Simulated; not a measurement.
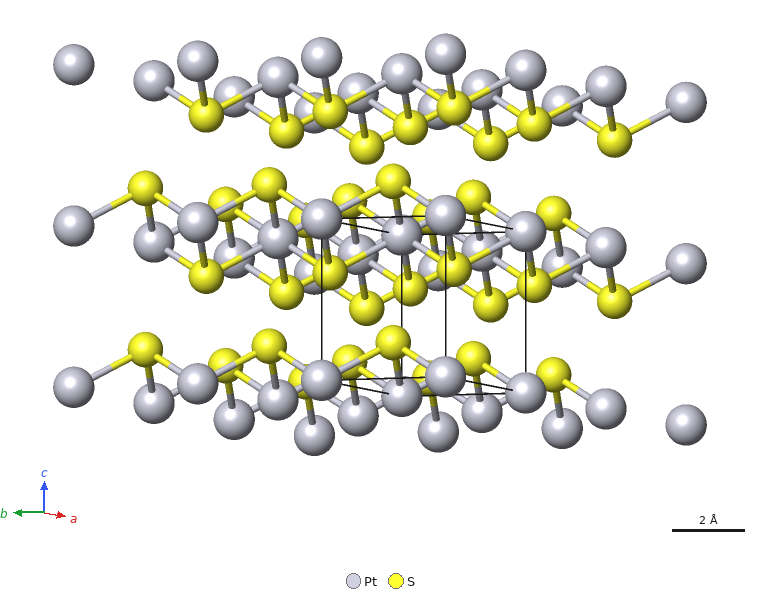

Fig. 1: The structure (ball-and-stick view of the cell of the calculation, set on other vectors, repeated 3 × 3 × 2, seen at an oblique angle).

Single-point calculation, with input and output: PtS$_{2}$

The run: single-point calculation of PtS$_{2}$ (P-1, 3 atoms in the cell). Method and program: DFT PBE+D3(BJ), scalar-relativistic, plane waves, PAW, PAW set soft_1, no spin polarisation.

The structure derives from an entry of the Crystallography Open Database. Figures and captions count atoms from 1; the log counts them from 0 in places.

Log
```
Engine: dft, x86_64-unknown-linux-gnu
Pseudopotentials: kind: paw
Pseudopotential: Pt, paw, valence charge 18, recommended cutoff 420 eV (normal), [file]
Pseudopotential: S, paw, valence charge 6, recommended cutoff 420 eV (normal), [file]
Functional definition: PBE
  parameter kappa = 0.804
  parameter beta = 0.06672455060314922
  exchange = pbe_x(kappa = kappa, mu = beta*pi^2/3)
  correlation = pbe_c(beta = beta)
Crystal: 3 atoms, lattice volume = 48.057 Å³
Basis set: ecut = 420 eV, 945 PW (Γ), exchange–correlation on 48×48×64 points (8 copies of the dense FFT grid, shifted against one another)
Bands: 19, of which v1, the nominal top of the filled ones, is band 15 counted from 1 (14 counted from 0)
Symmetry: 2 space group operations
Space group: P-1 (ITA 2), of the structure as read, at distance tolerance 3.6e-5 Å
k-points: 580 of 1152
Non-local potential: Pt, projectors of the file, l = 0: 3, l = 1: 2, l = 2: 2, l = 3: 1
Non-local potential: S, projectors of the file, l = 0: 2, l = 1: 2, l = 2: 1
PAW form: soft (Blöchl's): semilocal exchange-correlation on the pseudo side does not see the compensation charge
PAW one-centre angular grid: Pt, 590 points (default); XC on 64 Gauss nodes
PAW one-centre angular grid: S, 110 points (default); XC on 64 Gauss nodes
Initial density: superposition of atomic densities (chi_scale 0.1, normalization cell, long waves kept (reshape's long-wave potential 0.01 eV rms))
Initial wavefunctions: pseudopotential atomic-orbital guess
Functional: x = pbe(κ = 0.804, μ = 0.2195149727645171), c = pbe(β = 0.06672455060314922)
SCF iter   1: F=—  HF=-14331.410704 eV  |F-HF|=—  |Δ(HF+E_count)|=         —  Δρ=8.16e-2  dr2=2.81e0  ethr=3.10e-3  ⟨swp⟩=6.4  Hψ=61816  notcnv=0
preconditioner: auto → Resta (q_TF=auto, 2.522 Å⁻¹)  ε∞=7.1  [insulator: Δε(μ)=0.550 eV  Ē_g=10.150 eV  σ=0.030 eV  W_gap=1.00  n_scr=20 (ndim 8)  ℏωp=25.1 eV  f_vac=0.000  D(μ)=0.00/eV (n_scr^D=0)  ε∞_Penn≈7.1]
SCF iter   2: F=—  HF=-14330.968235 eV  |F-HF|=—  |Δ(HF+E_count)|=   4.42e-1  Δρ=3.88e-2  dr2=5.66e-1  ethr=3.10e-3  ⟨swp⟩=2.9  Hψ=22091  notcnv=0
SCF iter   3: F=—  HF=-14330.872033 eV  |F-HF|=—  |Δ(HF+E_count)|=   9.62e-2  Δρ=5.47e-3  dr2=8.50e-3  ethr=1.89e-3  ⟨swp⟩=2.7  Hψ=17765  notcnv=0
SCF iter   4: F=—  HF=-14330.873194 eV  |F-HF|=—  |Δ(HF+E_count)|=   1.16e-3  Δρ=7.78e-4  dr2=3.00e-4  ethr=2.83e-5  ⟨swp⟩=2.2  Hψ=23387  notcnv=0
SCF iter   5: F=—  HF=-14330.873461 eV  |F-HF|=—  |Δ(HF+E_count)|=   2.66e-4  Δρ=1.99e-4  dr2=1.49e-5  ethr=1.00e-6  ⟨swp⟩=2.0  Hψ=18597  notcnv=0
SCF iter   6: F=—  HF=-14330.873469 eV  |F-HF|=—  |Δ(HF+E_count)|=   7.92e-6  Δρ=4.05e-5  dr2=8.53e-7  ethr=4.95e-8  ⟨swp⟩=2.0  Hψ=16887  notcnv=0
SCF iter   7: F=-14330.873470 eV  HF=-14330.873470 eV  |F-HF|=2.29e-8  |Δ(HF+E_count)|=   1.03e-6  Δρ=8.43e-6  dr2=2.69e-8  ethr=3.33e-10  ⟨swp⟩=13.2  Hψ=95998  notcnv=0
SCF 1 converged in 7 iterations: F = -14330.873470 eV  dr2 = 2.69e-8
  greatest PAW one-centre occupation: 1.000 electrons in one spin orbital (limit 2), on the Pt atom at site 0 (counted from 0), in its partial waves of l = 0
```

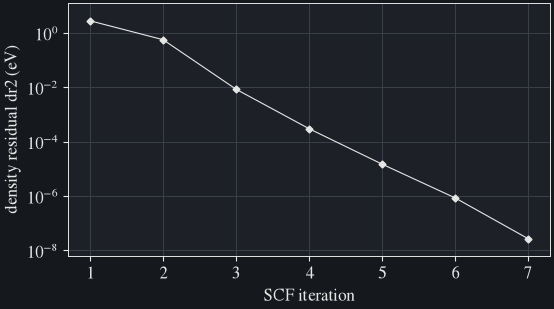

Fig. 2: Convergence of the self-consistent field: density residual dr2 against the SCF iteration. The residual falls at every step.

```
SCF converged after 7 iterations
Free energy (F): -14330.873470 eV
Harris-Foulkes:  -14330.873470 eV  (|F-HF|=2.29e-8)
Internal energy: -14330.873423 eV  (E = F + TS)
E sigma→0 (E₀):  -14330.873446 eV
Entropy (-TS):   -0.000047 eV (-0.016 meV/atom)
Fermi energy:    14.006274 eV
--- Per-component energies (eV) ---
  E_band       = -253.550639
  E_kinetic    = 813.713862
  E_local      = -2664.582785  (includes V_loc(G=0)·N_el)
  E_nonlocal   = 272.770621
  E_hartree    = 1051.189010
  E_xc         = -412.689077
  E_vxc        = -440.375448  (∫ρ·V_xc dr)
  E_paw        = -10701.132048  (= ΣΔE_a)
  E_vpaw       = -337.458370  (= ΣTr[D̂ρ^β])
  E_aug_tail   = 0.001111  (compensation charges beyond the density's cutoff)
  E_ewald      = -2688.680154
  E_disp       = -1.463964  (pairwise vdW)
  E_smearing   = -0.000047  (= −TS)
  E_closure    = -0.000000  (closes the sum)
  Σ components = -14330.873470   (vs F -14330.873470, Δ=0.00e0)
--- Forces (eV/Å), atoms counted from 1 ---
  atom   1  Pt     0.00000000     0.00000000     0.00000000
  atom   2  S      1.36390695    -0.15380427     1.22067051
  atom   3  S     -1.36390695     0.15380427    -1.22067051
  max |Σ_I F_I| component: 0.00e0 eV/Å
--- Stress (GPa, compression-positive) ---
       17.210964      -5.335618       8.499227
       -5.335618      16.154760      -1.222081
        8.499228      -1.222081      11.343161
  P = ⅓ Tr σ = 14.9030 GPa (149.030 kbar)
--- Band table (eV; the first three rows and the last of 580) ---
  k-point 0: bands = ["-86.2845", "-40.5531", "-40.4175", "-40.3425", "-2.7847", "1.2283", "5.5535", "6.0867", "6.3321", "9.2096", "9.3532", "11.2932", "11.9046", "12.5956", "14.0851", "14.8778", "15.6516", "17.3247", "19.6497"]
  k-point 1: bands = ["-86.2845", "-40.5531", "-40.4175", "-40.3425", "-2.7042", "0.9616", "5.8573", "6.1014", "6.3552", "9.1983", "9.3413", "11.2409", "11.8703", "12.4293", "13.8030", "15.1143", "15.7710", "17.5098", "19.9481"]
  k-point 2: bands = ["-86.2845", "-40.5531", "-40.4175", "-40.3426", "-2.4748", "0.3608", "6.0816", "6.3499", "6.6853", "9.1745", "9.3145", "11.0461", "11.7837", "12.1010", "13.2083", "15.6326", "16.0909", "18.0417", "20.5558"]
  k-point 579: bands = ["-86.2839", "-40.5802", "-40.4232", "-40.3428", "-0.6401", "0.1564", "5.1601", "7.0677", "7.3277", "8.1078", "9.8182", "9.9219", "10.4121", "10.4915", "12.0762", "14.5543", "15.9296", "18.8376", "19.7461"]
```

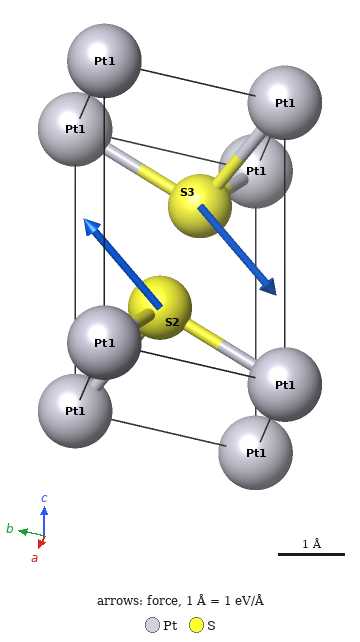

Fig. 3: Forces on the atoms as blue arrows (ball-and-stick view of the cell of the calculation, set on other vectors, seen at an oblique angle; atoms are numbered from 1 in the order of the input). The largest act on S2, S3 (1.84 eV/Å). The geometry is not a stationary point of this energy.

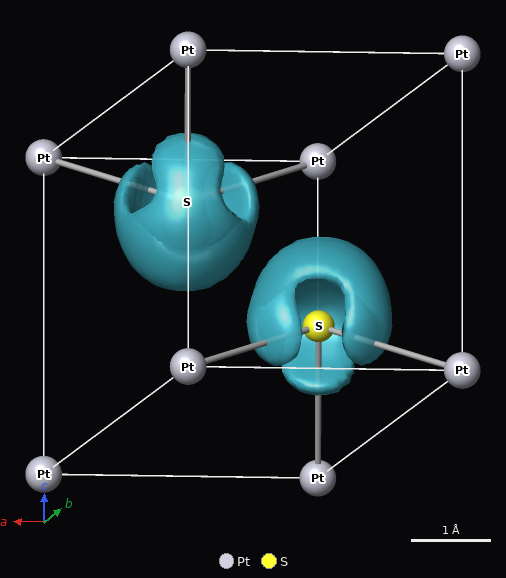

Fig. 4: Isosurface of the ELF at 0.8 (cyan), seen at an oblique angle. Core shells and regions of very low density are left out. Sticks mark near contacts. The outline is the cell set on symmetry axes. Along the contacts the grid gives the following. Pt–S (2.26 Å): the ELF is about 0.45 at the midpoint. Pt–S (2.34 Å): the ELF is about 0.45 at the midpoint. The fields are those of the smooth PAW valence density.

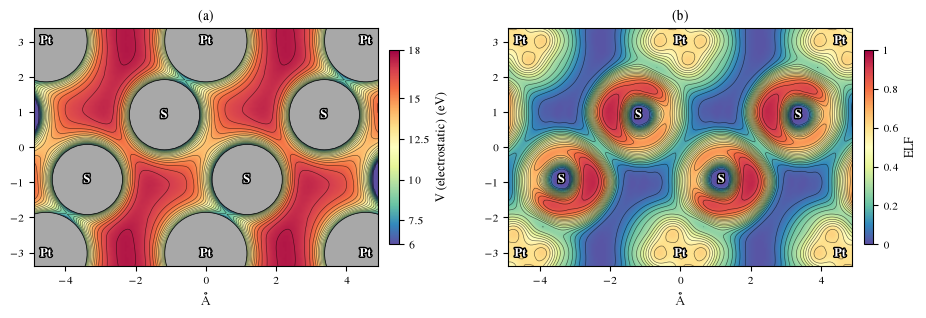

Fig. 5: (a) electrostatic potential energy of an electron; (b) ELF on the (110) plane of the conventional cell. Grey discs, where drawn, cover atomic cores. Atoms in the plane: Pt and S. Pt–S (2.41 Å): the ELF is about 0.45 at the midpoint. The strong features right at Pt lie inside the PAW spheres (semicore, d or f shells) and say nothing about bonding. Outside the cores the potential energy rises away from the atoms and is highest about 2.1 Å from the nearest atoms; outside the discs it spans about 11 eV, and its zero is arbitrary.

The run was set up as follows.

Input
```yaml
crystal:
  lattice:
    - [3.4936923767, 0.0, 0.0]
    - [-1.7468461884, 3.0256263512, 0.0]
    - [0.0, 0.0, 4.5462614036]
  atoms:
    - { symbol: Pt, position: [0.0, 0.0, 0.0] }
    - { symbol: S, position: [0.3045328583, 0.6666666667, 0.2587415406] }
    - { symbol: S, position: [0.6954671417, 0.3333333333, 0.7412584594] }
basis:
  ecutwfc: 420
kpoints:
  mp_grid: { grid: [12, 12, 8] }
hamiltonian:
  xc: pbe
  pseudopotentials: { kind: paw, paw: { folder: soft_1 } }
  dispersion: d3bj
scf:
  occupations: { method: gaussian, width: 0.03 }
output:
  forces: true
  stress: true
  eigenvalues: true
  write_density: true
  write_potential: true
  elf: true
  volumetric_format: npy
```

Launch command:
```bash
dft run input.yaml --threads 1 --pin off --max-ram 2048MiB --backend cpu --events-out ev --progress --plain --runs-dir out
```

Summary

| quantity | value |
| --- | --- |
| outcome | converged |
| space group (tolerance 0.01 Å) | P-1 (2) |
| electrons treated | 30 |
| free energy | −14330.8735 eV |
| Fermi energy | 14.006 eV |
| gap on the k-point mesh | none (metallic) |
| pressure | 14.90 GPa |
| largest force (length of the vector) | 1.837 eV/Å |
| hardware | 1 thread of AMD EPYC (Zen 5), 64 GiB of memory available, shared host |
| wall time | 13 s |
| peak memory | 0.69 GiB |

Spin–orbit coupling is left out, which matters for Pt. The cell is under a pressure of 14.9 GPa at this level, so it is not at its equilibrium volume.
